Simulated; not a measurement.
# O_P (−1) in a 54-atom cell of BP (F-43m)

One charge state (−1) of a substitutional impurity in BP (F-43m), run in a cell of 54 host atoms with 1 P taken out and 1 O put in.

Main program and level: unnamed code; plane-wave PAW DFT, r2SCAN; relaxation and single points of a defect supercell at fixed charge in a uniform background.

## Step 1: The starting structure

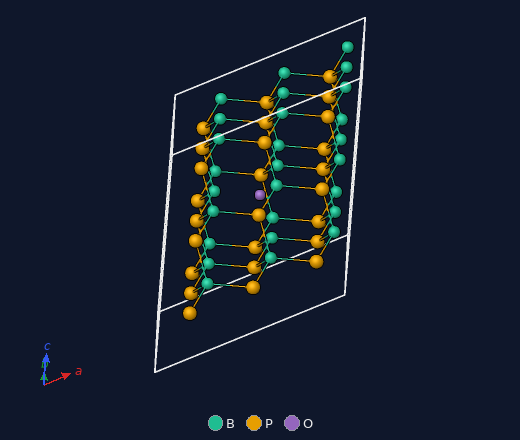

The cell as given, slightly off an axis (boron teal, phosphorus orange, oxygen purple).

The cell holds 54 atoms: 27 B, 26 P and 1 O. Its edges and angles: a = 9.623 Å, b = 9.623 Å, c = 9.623 Å, α = 60.0°, β = 60.0°, γ = 60.0°. It derives from BP (space group F-43m). Nearest the centre at fractional (0.250, 0.583, 0.583): O10 at 0.00 Å, B35 at 1.96 Å, B29 at 1.96 Å, B17 at 1.96 Å, B33 at 1.96 Å, P28 at 3.21 Å, P14 at 3.21 Å, P6 at 3.21 Å. The cell carries charge −1.

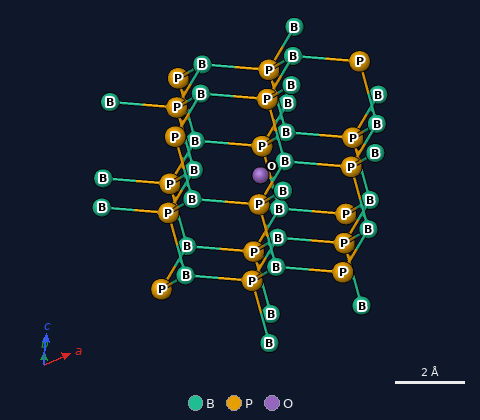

The atoms within 5 Å of the centre.

As a file:

```xyz
54
Lattice="0.0000 6.8046 6.8046 6.8046 0.0000 6.8046 6.8046 6.8046 0.0000" Properties=species:S:1:pos:R:3 pbc="T T T"
B     0.0000    0.0000    0.0000
P     3.4023    3.4023    3.4023
B     2.2682    2.2682    0.0000
P     5.6705    5.6705    3.4023
B     4.5364    4.5364    0.0000
P     7.9386    7.9386    3.4023
B     2.2682    0.0000    2.2682
P     5.6705    3.4023    5.6705
B     4.5364    2.2682    2.2682
O     7.9386    5.6705    5.6705
B     6.8046    4.5364    2.2682
P    10.2068    7.9386    5.6705
B     4.5364    0.0000    4.5364
P     7.9386    3.4023    7.9386
B     6.8046    2.2682    4.5364
P    10.2068    5.6705    7.9386
B     9.0727    4.5364    4.5364
P    12.4750    7.9386    7.9386
B     0.0000    2.2682    2.2682
P     3.4023    5.6705    5.6705
B     2.2682    4.5364    2.2682
P     5.6705    7.9386    5.6705
B     4.5364    6.8046    2.2682
P     7.9386   10.2068    5.6705
B     2.2682    2.2682    4.5364
P     5.6705    5.6705    7.9386
B     4.5364    4.5364    4.5364
P     7.9386    7.9386    7.9386
B     6.8046    6.8046    4.5364
P    10.2068   10.2068    7.9386
B     4.5364    2.2682    6.8046
P     7.9386    5.6705   10.2068
B     6.8046    4.5364    6.8046
P    10.2068    7.9386   10.2068
B     9.0727    6.8046    6.8046
P    12.4750   10.2068   10.2068
B     0.0000    4.5364    4.5364
P     3.4023    7.9386    7.9386
B     2.2682    6.8046    4.5364
P     5.6705   10.2068    7.9386
B     4.5364    9.0727    4.5364
P     7.9386   12.4750    7.9386
B     2.2682    4.5364    6.8046
P     5.6705    7.9386   10.2068
B     4.5364    6.8046    6.8046
P     7.9386   10.2068   10.2068
B     6.8046    9.0727    6.8046
P    10.2068   12.4750   10.2068
B     4.5364    4.5364    9.0727
P     7.9386    7.9386   12.4750
B     6.8046    6.8046    9.0727
P    10.2068   10.2068   12.4750
B     9.0727    9.0727    9.0727
P    12.4750   12.4750   12.4750
```

Known beforehand: the electronic dielectric constant, 9.31, and the static one, 9.42, computed on the host (DFPT, PBEsol, on the r2SCAN cell), and a cell off the functional's own equilibrium shifts the ionic part.

The cell's shortest repeat is 9.6 Å.

The run is spin-polarised, with the moment locked to 2 μB.

## Step 2: Geometry, r2SCAN

Random displacements of about 0.05 Å break the site symmetry at the start, so that the relaxation can reach a distorted minimum if there is one. Forces are taken on a 2×2×2 shifted mesh. The cell holds 1 electron more than the neutral one, with a uniform background that keeps it neutral on the whole. The moment is locked at 2 μB to get this spin state; other moments, where tried, are runs of their own.

qm1_M2.relax/input.yaml

```yaml
crystal:
  lattice:
    - [0.0, 2.26818541, 2.26818541]
    - [2.26818541, 0.0, 2.26818541]
    - [2.26818541, 2.26818541, 0.0]
  atoms:
    - { symbol: B, position: [0.0, 0.0, 0.0] }
    - { symbol: P, position: [0.75, 0.75, 0.75] }
  supercell: [3, 3, 3]
  defects: [{ substitution: { at: 9, symbol: O } }]
total_charge: -1
basis:
  ecutwfc: 500
  xc_grid: 2
hamiltonian:
  xc: r2scan
  pseudopotentials: { kind: paw, paw: { folder: soft_1 } }
kpoints:
  mp_grid: { grid: [2, 2, 2], shift: [0.5, 0.5, 0.5] }
magnetization:
  spin_polarized: true
  initial_magnetization: 2
  spin_locking: { lock_magnetization: hard }
scf:
  occupations: { method: fixed }
  max_iter: 100
output:
  forces: true
  charged_corrections: { epsilon: 9.31, static_epsilon: 9.42 }
relax:
  f_tol: 0.02
  max_steps: 80
  random_displacement: { amplitude: 0.05, seed: 4668 }
checkpoint:
  write: "../qm1_M2.relax.run"
  compress: false
  write_wavefunctions: true
  write_every: 100000
```

The run is started by

```bash
$ dft run input.yaml --threads 4 --pin off --max-ram 7536MiB --backend cpu --events-out ev --progress --plain --runs-dir out
```

Numbers of over 12 decimals in the logs are rounded to 6 here.

Output:

```text
[... repeated set-up lines and file paths are left out, and long positions are rounded to six places ...]
Warning: This run holds its total moment fixed (magnetization.spin_locking.lock_magnetization: hard) and mixes its density by anderson or broyden (scf.mixing.algorithm, typed or taken by auto). [...]
Engine: dft, aarch64-unknown-linux-gnu
Pseudopotentials: kind: paw
Pseudopotential: B, paw, valence charge 3, recommended cutoff 500 eV (meta_gga), soft_1/B.paw
Pseudopotential: P, paw, valence charge 5, recommended cutoff 500 eV (meta_gga), soft_1/P.paw
Pseudopotential: O, paw, valence charge 6, recommended cutoff 500 eV (meta_gga), soft_1/O.paw
Functional definition: r2SCAN
  parameter k0 = 0.174
  parameter k1 = 0.065
  parameter a1 = 4.9479
  exchange = r2scan_x(k0 = k0, k1 = k1, a1 = a1)
  correlation = r2scan_c
Crystal: 54 atoms, lattice volume = 630.129 Å³
Basis set: ecut = 500 eV, 16049 PW (Γ), exchange–correlation on 144×144×144 points (8 copies of the dense FFT grid, shifted against one another)
Bands: 164, of which v1, the nominal top of the filled ones, is band 109 counted from 1 (108 counted from 0)
Symmetry: 1 space group operations
k-points: 4 of 8 (time reversal used)
Non-local potential: B, projectors of the file, l = 0: 2, l = 1: 2, l = 2: 1
Non-local potential: P, projectors of the file, l = 0: 2, l = 1: 2, l = 2: 1
Non-local potential: O, projectors of the file, l = 0: 2, l = 1: 2, l = 2: 1
PAW form: soft (Blöchl's): semilocal exchange-correlation on the pseudo side does not see the compensation charge
PAW frozen core: B, regenerated for the run's functional (the file was generated under x = pbe(κ = 0.804, μ = 0.219515), c = pbe(β = 0.066725))
PAW frozen core: P, regenerated for the run's functional (the file was generated under x = pbe(κ = 0.804, μ = 0.219515), c = pbe(β = 0.066725))
PAW frozen core: O, regenerated for the run's functional (the file was generated under x = pbe(κ = 0.804, μ = 0.219515), c = pbe(β = 0.066725))
PAW one-centre angular grid: B, 302 points (default); XC on 223 of its mesh's 2233 points in the sphere
PAW one-centre angular grid: P, 302 points (default); XC on 160 Gauss nodes
PAW one-centre angular grid: O, 302 points (default); XC on 160 Gauss nodes
Initial density: superposition of atomic densities (chi_scale 0.1, normalization cell, long waves kept (reshape's long-wave potential 0.61 eV rms))
Starting moments: Σ|m| = 2 μB on 54 of 54 sites
Initial wavefunctions: pseudopotential atomic-orbital guess
Functional: x = r2scan, c = r2scan; τ floored in thin density (d = 2e-4 eV/Å³)
SCF iter   1: F=—  HF=-24560.935020 eV  |F-HF|=—  |Δ(HF+E_count)|=         —  Δρ=5.38e-2 (↑5.29e-2 ↓5.38e-2)  dr2=1.04e2  dr2_τ=1.71e0  dr2_m=6.02e-3  M=2.000 μB ∫|m|=2.000 μB  β_m=1.20  ethr=3.10e-3  ⟨swp⟩=6.8  Hψ=5232  notcnv=0  defer=406
preconditioner: auto → Resta (q_TF=auto, 2.286 Å⁻¹)  ε∞=4.5  [insulator: Δε(μ)=0.113 eV  Ē_g=11.612 eV  n_scr=136 (ndim 8)  ℏωp=21.8 eV  f_vac=0.000  ε∞_Penn≈4.5]
spin=Collinear: Resta preconditioning applied to the charge; magnetization (m = ρ↑ − ρ↓) channel mixes plain (no charge-response kernel on spin).
SCF iter   2: F=—  HF=-24547.320995 eV  |F-HF|=—  |Δ(HF+E_count)|=    1.36e1  Δρ=2.98e-2 (↑2.97e-2 ↓2.98e-2)  dr2=2.44e1  dr2_τ=2.48e-1  dr2_m=8.69e-3  M=2.000 μB ∫|m|=2.011 μB  β_m=1.20  ethr=3.10e-3  ⟨swp⟩=4.8  Hψ=2909  notcnv=0  defer=414  κ⁻¹=1.0e0(r=1)
SCF iter   3: F=—  HF=-24544.569407 eV  |F-HF|=—  |Δ(HF+E_count)|=    2.75e0  Δρ=1.93e-2 (↑1.93e-2 ↓1.93e-2)  dr2=9.64e0  dr2_τ=3.68e-2  dr2_m=1.58e-3  M=2.000 μB ∫|m|=2.047 μB  β_m=1.20  ethr=3.10e-3  ⟨swp⟩=2.8  Hψ=2283  notcnv=0  defer=417  κ⁻¹=6.7e-2(r=2)
SCF iter   4: F=—  HF=-24543.332985 eV  |F-HF|=—  |Δ(HF+E_count)|=    1.24e0  Δρ=6.29e-3 (↑6.29e-3 ↓6.27e-3)  dr2=1.00e0  dr2_τ=3.29e-3  dr2_m=6.15e-4  M=2.000 μB ∫|m|=2.089 μB  β_m=1.20  ethr=3.10e-3  ⟨swp⟩=3.5  Hψ=1721  notcnv=0  defer=420  κ⁻¹=5.4e-3(r=3)
SCF iter   5: F=—  HF=-24543.302531 eV  |F-HF|=—  |Δ(HF+E_count)|=   3.05e-2  Δρ=3.16e-3 (↑3.16e-3 ↓3.13e-3)  dr2=2.90e-1  dr2_τ=6.87e-4  dr2_m=1.03e-4  M=2.000 μB ∫|m|=2.077 μB  β_m=1.20  ethr=4.61e-4  ⟨swp⟩=2.2  Hψ=1235  notcnv=0  defer=422  κ⁻¹=1.7e-3(r=4)
SCF iter   6: F=—  HF=-24543.295708 eV  |F-HF|=—  |Δ(HF+E_count)|=   6.82e-3  Δρ=8.52e-4 (↑8.52e-4 ↓8.39e-4)  dr2=1.43e-2  dr2_τ=2.88e-4  dr2_m=9.00e-5  M=2.000 μB ∫|m|=2.072 μB  β_m=1.20  ethr=1.33e-4  ⟨swp⟩=3.6  Hψ=2014  notcnv=0  defer=424  κ⁻¹=4.5e-5(r=5)
SCF iter   7: F=—  HF=-24543.296653 eV  |F-HF|=—  |Δ(HF+E_count)|=   9.45e-4  Δρ=6.38e-4 (↑6.30e-4 ↓6.38e-4)  dr2=6.12e-3  dr2_τ=1.05e-4  dr2_m=7.60e-6  M=2.000 μB ∫|m|=2.076 μB  β_m=1.20  ethr=6.54e-6  ⟨swp⟩=3.0  Hψ=1504  notcnv=0  defer=424  κ⁻¹=2.9e-5(r=6)
SCF iter   8: F=—  HF=-24543.299597 eV  |F-HF|=—  |Δ(HF+E_count)|=   2.94e-3  Δρ=1.85e-4 (↑1.67e-4 ↓1.85e-4)  dr2=5.18e-4  dr2_τ=8.39e-6  dr2_m=9.17e-6  M=2.000 μB ∫|m|=2.081 μB  β_m=1.20  ethr=2.81e-6  ⟨swp⟩=2.1  Hψ=2085  notcnv=0  defer=424  κ⁻¹=1.7e-6(r=7)
SCF iter   9: F=—  HF=-24543.299799 eV  |F-HF|=—  |Δ(HF+E_count)|=   2.02e-4  Δρ=1.02e-4 (↑1.02e-4 ↓1.00e-4)  dr2=1.62e-4  dr2_τ=1.59e-6  dr2_m=9.32e-7  M=2.000 μB ∫|m|=2.079 μB  β_m=1.20  ethr=2.37e-7  ⟨swp⟩=2.5  Hψ=1791  notcnv=0  defer=424  κ⁻¹=1.2e-6(r=8)
SCF iter  10: F=—  HF=-24543.299883 eV  |F-HF|=—  |Δ(HF+E_count)|=   8.37e-5  Δρ=2.15e-5 (↑2.08e-5 ↓2.15e-5)  dr2=6.87e-6  dr2_τ=1.67e-7  dr2_m=6.73e-7  M=2.000 μB ∫|m|=2.078 μB  β_m=1.20  ethr=4.59e-9  ⟨swp⟩=3.9  Hψ=4412  notcnv=0  κ⁻¹=7.4e-7(r=8)
SCF iter  11: F=—  HF=-24543.299885 eV  |F-HF|=—  |Δ(HF+E_count)|=   2.33e-6  Δρ=1.09e-5 (↑9.73e-6 ↓1.09e-5)  dr2=1.93e-6  dr2_τ=7.36e-8  dr2_m=5.22e-8  M=2.000 μB ∫|m|=2.078 μB  β_m=1.20  ethr=3.15e-9  ⟨swp⟩=4.5  Hψ=3354  notcnv=0  κ⁻¹=2.4e-7(r=8)
SCF iter  12: F=-24543.299885 eV  HF=-24543.299885 eV  |F-HF|=1.11e-7  |Δ(HF+E_count)|=   3.69e-7  Δρ=4.84e-6 (↑4.74e-6 ↓4.84e-6)  dr2=4.72e-7  dr2_τ=1.69e-8  dr2_m=1.06e-8  M=2.000 μB ∫|m|=2.078 μB  ethr=8.86e-10  ⟨swp⟩=3.6  Hψ=3092  notcnv=0
SCF 1 converged in 12 iterations: F = -24543.299885 eV  dr2 = 4.72e-7
  greatest PAW one-centre occupation: 0.905 electrons in one spin orbital (limit 2), on the O atom at site 9 (counted from 0), in its partial waves of l = 0
relax step   1: F+E_penalty+E_count = -24543.29988480 eV  Δ(F+E_penalty+E_count) = +0.000e0 eV  max|allowed force component| = 1.839e0 eV/Å  Δτ_max = 0.0000 Å  (12 SCF iters, dr2 threshold 1.00e-5 eV, accepted)
[... the SCF cycles and remarks between the steps are left out from here to the last step ...]
[...]
relax step  14: F+E_penalty+E_count = -24545.95271278 eV  Δ(F+E_penalty+E_count) = -7.320e-4 eV  max|allowed force component| = 7.902e-2 eV/Å  Δτ_max = 0.0144 Å  (7 SCF iters, dr2 threshold 7.43e-7 eV, accepted)
relax step  15: F+E_penalty+E_count = -24545.95383481 eV  Δ(F+E_penalty+E_count) = -1.122e-3 eV  max|allowed force component| = 5.706e-3 eV/Å  Δτ_max = 0.0067 Å  (5 SCF iters, dr2 threshold 3.28e-6 eV, accepted)
iter 1 solved again at ethr=3.01e-10 eV; its pass at ethr=3.10e-3 eV (dr2=6.57e-7 eV) is discarded
SCF iter   1: F=—  HF=-24545.953835 eV  |F-HF|=—  |Δ(HF+E_count)|=         —  Δρ=5.95e-6 (↑5.38e-6 ↓5.95e-6)  dr2=6.57e-7  dr2_τ=3.97e-9  dr2_m=1.29e-8  M=2.000 μB ∫|m|=2.270 μB  β_m=1.20  ethr=3.01e-10  ⟨swp⟩=1.0  Hψ=3088  notcnv=0  defer=422
SCF iter   2: F=—  HF=-24545.953835 eV  |F-HF|=—  |Δ(HF+E_count)|=   1.37e-7  Δρ=4.16e-6 (↑4.03e-6 ↓4.16e-6)  dr2=3.62e-7  dr2_τ=1.11e-9  dr2_m=1.03e-9  M=2.000 μB ∫|m|=2.270 μB  β_m=1.20  ethr=3.01e-10  ⟨swp⟩=2.2  Hψ=1254  notcnv=0  defer=422  κ⁻¹=1.0e0(r=1)
SCF iter   3: F=—  HF=-24545.953835 eV  |F-HF|=—  |Δ(HF+E_count)|=   1.06e-7  Δρ=1.68e-6 (↑1.68e-6 ↓1.63e-6)  dr2=5.62e-8  dr2_τ=3.72e-10  dr2_m=1.34e-9  M=2.000 μB ∫|m|=2.270 μB  β_m=1.20  ethr=4.59e-11  ⟨swp⟩=3.0  Hψ=3827  notcnv=0  κ⁻¹=5.2e-2(r=2)
SCF iter   4: F=-24545.953835 eV  HF=-24545.953835 eV  |F-HF|=1.11e-9  |Δ(HF+E_count)|=   2.65e-8  Δρ=5.56e-7 (↑5.52e-7 ↓5.56e-7)  dr2=7.49e-9  dr2_τ=7.30e-11  dr2_m=2.22e-10  M=2.000 μB ∫|m|=2.270 μB  ethr=2.58e-11  ⟨swp⟩=3.5  Hψ=3023  notcnv=0
SCF 16 converged in 4 iterations: F = -24545.953835 eV  dr2 = 7.49e-9
relax step  16: F+E_penalty+E_count = -24545.95383497 eV  Δ(F+E_penalty+E_count) = -1.574e-7 eV  max|allowed force component| = 5.640e-3 eV/Å  Δτ_max = 0.0000 Å  (4 SCF iters, accepted)
NSCF: frozen V_eff on 4 k-points
the band table was solved once a step of the walk had ended and its energy, with any forces and stress, was formed, with the checks that follow a solve (7841 applications of the Hamiltonian). They found nothing against the state; [...]
iter 1 solved again at ethr=3.46e-12 eV; its pass at ethr=3.10e-3 eV (dr2=7.54e-9 eV) is discarded
SCF iter   1: F=—  HF=-24545.953835 eV  |F-HF|=—  |Δ(HF+E_count)|=         —  Δρ=5.58e-7 (↑5.54e-7 ↓5.58e-7)  dr2=7.54e-9  dr2_τ=7.30e-11  dr2_m=2.23e-10  M=2.000 μB ∫|m|=2.270 μB  β_m=1.20  ethr=3.46e-12  ⟨swp⟩=1.0  Hψ=3656  notcnv=0
SCF iter   2: F=-24545.953835 eV  HF=-24545.953835 eV  |F-HF|=9.31e-10  |Δ(HF+E_count)|=   1.19e-9  Δρ=3.89e-7 (↑3.89e-7 ↓3.79e-7)  dr2=4.12e-9  dr2_τ=1.86e-11  dr2_m=1.09e-11  M=2.000 μB ∫|m|=2.270 μB  ethr=3.46e-12  ⟨swp⟩=2.5  Hψ=2231  notcnv=0
SCF 17 converged in 2 iterations: F = -24545.953835 eV  dr2 = 4.12e-9
NSCF: frozen V_eff on 4 k-points
the band table was solved once a step of the walk had ended and its energy, with any forces and stress, was formed, with the checks that follow a solve (4883 applications of the Hamiltonian). They found nothing against the state; [...]
SCF converged after 2 iterations
Stability not checked: this state was not tested for a lower state beside it, because the mixer in use, unlike msr1, does not test its closes by its own steps (another_mixer; see scf.mixing.algorithm and scf.lower_state_search)
Magnetization: 2.0000 μB (110.0000 up, 108.0000 down)
Absolute magnetization: 2.2759 μB (∫|ρ↑−ρ↓|, with the PAW one-centre terms)
Spin contamination: 0.0178 ħ² per cell (⟨S²⟩ above its minimum at these occupations)
Per-site moments (μB) at R_I (Å): [(0.00281499, 0.809589), (-0.00048956, 0.810949), (0.00216824, 0.804350), [... 51 left out ...]
Free energy (F): -24545.953835 eV
Harris-Foulkes:  -24545.953835 eV  (|F-HF|=9.31e-10)
Internal energy: -24545.953835 eV  (E = F + TS)
E sigma→0 (E₀):  -24545.953835 eV
Fermi energy:    10.208906 (↑ 10.208906, ↓ 8.770341) eV
--- Per-component energies (eV) ---
  E_band       = 457.424818
  E_kinetic    = 3372.211785
  E_local      = -2120.591216  (includes V_loc(G=0)·N_el)
  E_nonlocal   = 1073.771667
  E_hartree    = 649.378395
  E_xc         = -2750.605203
  E_vxc        = -2990.177724  (∫ρ·V_xc dr)
  E_paw        = -17031.765343  (= ΣΔE_a)
  E_vpaw       = -314.546637  (= ΣTr[D̂ρ^β])
  E_aug_tail   = 0.000282  (compensation charges beyond the density's cutoff)
  E_vtau       = 138.000228  (kinetic-family band-sum trace: ∫τ·v_τ [+ j·A + Jᵃ·Aᵃ] dr)
  E_ewald      = -7735.462423
  E_core_change = -2.891780  (= ΣΔE_core)
  E_smearing   = -0.000000  (= −TS)
  E_closure    = -0.000000  (closes the sum)
  E_deformation_potential = -16.017034  (in the stress; not in F)
  Σ components = -24545.953835   (vs F -24545.953835, Δ=0.00e0)
--- Forces (eV/Å), atoms counted from 1 ---
  atom   1  B     -0.00151166     0.00067863     0.00033032
  atom   2  P      0.00138736     0.00141364    -0.00036344
  [... 5 atoms left out ...]
  atom   8  P     -0.00037854    -0.00229587     0.00448619
  [... 1 atom left out ...]
  atom  10  O      0.00017109     0.00079867     0.00029624
  [... 3 atoms left out ...]
  atom  14  P     -0.00309753    -0.00102998     0.00066445
  [... 1 atom left out ...]
  atom  16  P      0.00066566     0.00173048    -0.00351667
  atom  17  B     -0.00049645    -0.00068877     0.00220772
  [... 4 atoms left out ...]
  atom  22  P      0.00064114     0.00140169    -0.00143347
  [... 3 atoms left out ...]
  atom  26  P      0.00050951     0.00339990    -0.00036556
  [... 2 atoms left out ...]
  atom  29  B     -0.00032609    -0.00072762     0.00170004
  [... 3 atoms left out ...]
  atom  33  B      0.00046154     0.00094240    -0.00123068
  [... 1 atom left out ...]
  atom  35  B     -0.00226666    -0.00203309     0.00036770
  [... 19 atoms left out ...]
  max |Σ_I F_I| component: 1.19e-3 eV/Å
--- Charged-cell corrections in eV (Makov–Payne, q = -1.000 e, ε = 9.420) ---
  F (periodic)     = -24545.953835  (uncorrected; the corrections below are reported, never added to it)
  E_corr1          = +0.257494  (monopole, q²α_M/2εL)
  F Makov-Payne    = -24545.696341  (F + E_corr1; no measured alignment; for a localised charge, not one spread in a band: unchecked)
  no potential alignment in this run, which stands beside a crystal: run the host's input off dft write-host-input, and read the two finished runs by dft place-levels (neither reads a slab, a wire or a sheet, whose cell leaves a vacuum)
--- Band table (eV; the first three rows and the last of 8) ---
  k-point 0 ↑: bands = ["-12.6106", "-7.0843", "-6.0741", "-5.4653", [... 156 left out ...] "15.6278", "15.6470", "16.1017", "16.2202"]
  k-point 1 ↑: bands = ["-12.6106", "-6.7576", "-6.4250", "-6.0705", [... 156 left out ...] "15.4130", "15.5057", "15.5902", "15.6658"]
  [... further k-points left out ...]
--- Relaxed structure (16 steps of the walk, 15 accepted, 0 SCFs on fresh bases) ---
  F+E_penalty+E_count = -24545.95383497 eV   max|allowed force component| = 5.640e-3 eV/Å
  atoms:
    - { symbol: B, position: [0.000999, 0.000286, -0.001380] }
    - { symbol: P, position: [0.250616, 0.249312, 0.250681] }
    [... 5 atoms left out ...]
    - { symbol: P, position: [0.247110, 0.583577, 0.251650] }
    [... 1 atom left out ...]
    - { symbol: O, position: [0.208282, 0.625742, 0.540301] }
    [... 3 atoms left out ...]
    - { symbol: P, position: [0.246971, 0.917744, 0.251636] }
    [... 1 atom left out ...]
    - { symbol: P, position: [0.252259, 0.914255, 0.584269] }
    - { symbol: B, position: [0.027264, 0.668736, 0.635309] }
    [... 4 atoms left out ...]
    - { symbol: P, position: [0.585023, 0.247687, 0.584853] }
    [... 3 atoms left out ...]
    - { symbol: P, position: [0.572392, 0.583562, 0.260618] }
    [... 2 atoms left out ...]
    - { symbol: B, position: [0.346404, 0.300301, 0.678424] }
    [... 3 atoms left out ...]
    - { symbol: B, position: [0.303275, 0.668754, 0.359280] }
    [... 1 atom left out ...]
    - { symbol: B, position: [0.346522, 0.674955, 0.678546] }
    [... 19 atoms left out ...]
```

Elapsed: 15 min, on 4 threads of Arm Neoverse V1, shared host; peak memory 3.6 GiB.

(Continued in part 2 of 2.)

[Logs are printed without paths, hosts, clocks, repeated set-up lines and the standing remarks that a program may print on its own settings, such as how far it seeks lower states.]

[Hosts, paths, dates, database ids (printed as entryN), source tags and the programs' standing remarks are cut or masked in the printed files.]

[A defect's name tells the site on which it was built; relaxed atoms can leave that site.]

[For some hosts the program warned that the k-mesh of the response run may be too coarse for force constants and the static dielectric constant; such warnings are not shown here.]
